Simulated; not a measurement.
# SmSi4: from a guess to a relaxed structure, part 2 of 2

Aim: relax a trial structure of SmSi4 and see where it ends.

DFT PBE, scalar-relativistic, plane waves, PAW; 4f electrons in the core of a trivalent norm-conserving potential. Earlier steps stand in the parts before.

### Step 4. Full relaxation

The end of the coarse run is made exact in the group found at a tolerance of 0.06 Å and reduced to its primitive cell.

The input, input.yaml:

```yaml
crystal:
  lattice:
    - [5.3152003593, 0.0, 0.0]
    - [0.0, 5.3152003593, 0.0]
    - [0.0, 0.0, 5.3152003593]
  atoms:
    - { symbol: Sm, position: [0.0, 0.0, 0.0] }
    - { symbol: Si, position: [0.5, 0.0, 0.0] }
    - { symbol: Si, position: [0.0, 0.5, 0.0] }
    - { symbol: Si, position: [0.0, 0.0, 0.5] }
    - { symbol: Si, position: [0.5, 0.5, 0.5] }
basis:
  ecutwfc: 690
kpoints:
  mp_grid: { grid: [8, 8, 8] }
hamiltonian:
  xc: pbe
  pseudopotentials:
    kind: paw
    paw: { Sm: "pseudopotentials/pbe/nc/lanthanide_3plus/Sm.nc.paw" }
scf:
  occupations: { method: gaussian, width: 0.1 }
output:
  forces: true
  stress: true
  eigenvalues: true
  write_density: true
  write_potential: true
  elf: true
  volumetric_format: npy
relax:
  adjacent_minimum: "off"
  f_tol: 0.01
  max_steps: 80
  cell: { stress_tol: 0.05 }
```

Started as:

```
> dft run input.yaml --threads 1 --pin off --max-ram 2560MiB --backend cpu --events-out ev --progress --plain --runs-dir out
```

The program printed, shortened:

```text
Warning: RAYON_NUM_THREADS=1 ignored (pool sized by the plan → 1); use --threads N
Sm: read from a norm-conserving record beside PAW files; such a site has no one-centre terms, and under a hybrid no exact exchange with its core (scaled_semilocal), whatever hamiltonian.pseudopotentials.frozen_core_exchange says
[...]
Pseudopotentials: kind: paw
Pseudopotential: Sm, nc, valence charge 11, recommended cutoff 680.284656 eV (normal), <dir>
Pseudopotential: Si, paw, valence charge 4, recommended cutoff 420 eV (normal), Si.paw
Functional definition: PBE
[...]
Crystal: 5 atoms, lattice volume = 150.162 Å³
Basis set: ecut = 690 eV, 6187 PW (Γ), exchange–correlation on 96×96×96 points (8 copies of the dense FFT grid, shifted against one another)
Bands: 19, of which v1, the nominal top of the filled ones, is band 14 counted from 1 (13 counted from 0)
Symmetry: 48 space group operations
[...]
--- Relaxed structure (2 steps of the walk, 2 accepted, 1 SCFs on fresh bases) ---
  F+E_penalty+E_count = -3625.90803728 eV   max|allowed force component| = 1.828e-30 eV/Å   (the final SCF, on the basis selected at the relaxed cell)
  cell:  # Å, volume = 149.6243 Å³
    - [5.308852690832661, -4.814824860968089e-35, -4.0123540508067405e-35]
    - [-4.814824860968089e-35, 5.308852690832661, -8.024708101613482e-36]
    - [-4.0123540508067405e-35, -8.024708101613482e-36, 5.308852690832661]
  atoms:
    - { symbol: Sm, position: [-3.63853574984245e-35, 5.284180549563725e-36, -4.22734443965098e-36] }
    - { symbol: Si, position: [0.49999999999999994, -1.5852541648691176e-35, -2.7175785683470582e-36] }
    - { symbol: Si, position: [2.1740628546776466e-35, 0.49999999999999994, 3.3214849168686284e-36] }
    - { symbol: Si, position: [6.642969833737252e-36, 1.1323244034779413e-35, 0.49999999999999994] }
    - { symbol: Si, position: [0.49999999999999994, 0.49999999999999994, 0.49999999999999994] }
```

Run time: 15 s. Hardware: 1 thread of AMD EPYC 9R45 (Zen 5), shared host; peak memory 0.57 GiB.

Step by step:

| step | energy from step 1 (eV/cell) | largest force component (eV/Å) | pressure (GPa) | volume (Å³) |
| --- | --- | --- | --- | --- |
| 1 | 0.0000 | 0.0000 | -0.15 | 150.16 |
| 2 | -0.0003 | 0.0000 | -0.04 | 149.62 |
| 3 | -0.0003 | 0.0000 | -0.04 | 149.62 |

Step 1 is the start. Step 3 repeats the geometry before it on a plane-wave basis chosen anew for that cell, so its energy need not be comparable with the rows above.

|  | before | after | change |
| --- | --- | --- | --- |
| a (Å) | 5.315 | 5.309 | -0.1 % |
| b (Å) | 5.315 | 5.309 | -0.1 % |
| c (Å) | 5.315 | 5.309 | -0.1 % |
| volume (Å³/atom) | 30.03 | 29.92 | -0.4 % |
| shortest distance (Å) | 2.658 | 2.654 | -0.1 % |
| space group (0.01 Å) | Pm-3m | Pm-3m | same |

Forces and stress were held to the start's 48 operations: a distortion of lower symmetry was not tested.

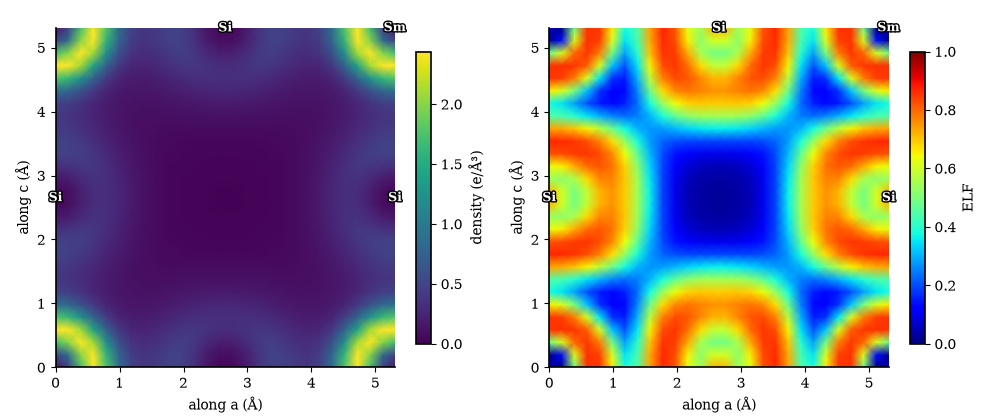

Density (left) and ELF (right) in a lattice plane of the grid's cell (edges 5.31 and 5.31 Å, at 0.000 of the third edge), which holds Sm and Si. Only atoms in the plane are labelled. Both are smooth fields of the valence electrons: close to the nuclei they are not physical.

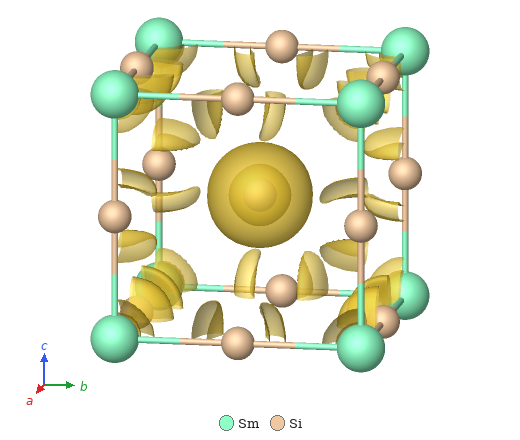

Surface of ELF = 0.81, drawn in one cell.

Maxima of ELF outside the ion cores: 0.87 in the shell around Si, 0.9 Å from Si; 0.87 on the Si–Sm line, 0.9 Å from Si.

### Step 5. Outcome

The summary covers parts 1 to 2. Changes of volume or cell count from the first structure of part 1.

```
                              quantity                                                                      value
symmetry at the end (tolerance 0.05 Å)                                                space group Pm-3m (No. 221)
                     conventional cell  a = 5.309 Å, b = 5.309 Å, c = 5.309 Å, α = 90.00°, β = 90.00°, γ = 90.00°
                                volume                                                              29.92 Å³/atom
              energy over the elements                                                              +1.51 eV/atom
                       gap on the mesh                                                               none (metal)
```

**Reading.** The space group Pm-3m (No. 221) is kept, and the volume per atom grows by 72.9 % from the first guess. The formation energy is positive, so the separate elements lie lower. No finished test with a distortion of lower symmetry is shown, so the end may be a saddle point. The runs treat Sm without spin-orbit coupling. The lanthanide's 4f electrons sit in the core of its potential, so it is trivalent by construction and shows no f bands or moments.
